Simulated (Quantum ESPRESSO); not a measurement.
# The crystal structure of MnIn₂S₄

MnIn₂S₄ in the cubic space group Fd3̄m, a = 10.521 Å. The picture shows the structure after relaxing cell and atoms with PBEsol with D3(BJ) dispersion in Quantum ESPRESSO.

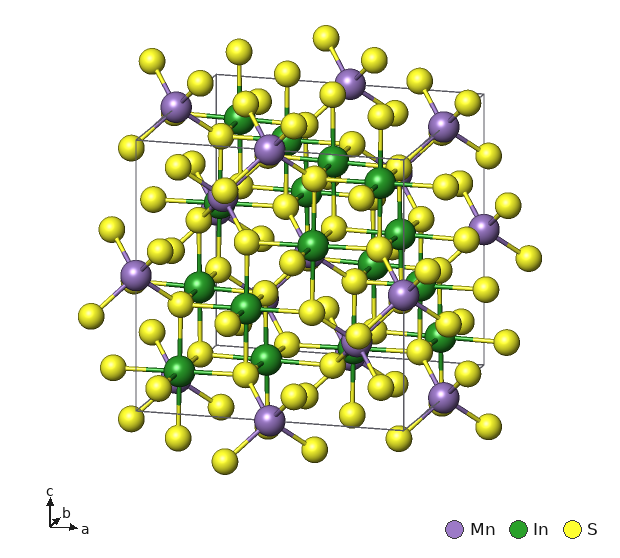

Thin lines mark the conventional cell. Atoms beyond the cell are drawn where they complete the neighbours of those inside.

## Read from the plot

1. How many S atoms surround each Mn, and how are they arranged?
2. By how many S atoms is In surrounded, and in which shape?
3. And seen from S: to which atoms is it bound?

## Answers

1. Four S, at the corners of a regular tetrahedron, 2.35 Å away.
2. Six S, at the corners of an octahedron, 2.59 Å away.
3. To three In and one Mn.

The run (Quantum ESPRESSO's pw.x, cell relaxation, PBEsol+D3(BJ), spin-polarised, MnIn2S4, 14 atoms, k-mesh 4×4×4, cutoff 612.3 eV) took 18 min on 4 MPI ranks of Arm Neoverse V2, shared host.

[This study's Quantum ESPRESSO runs used version 7.5.]
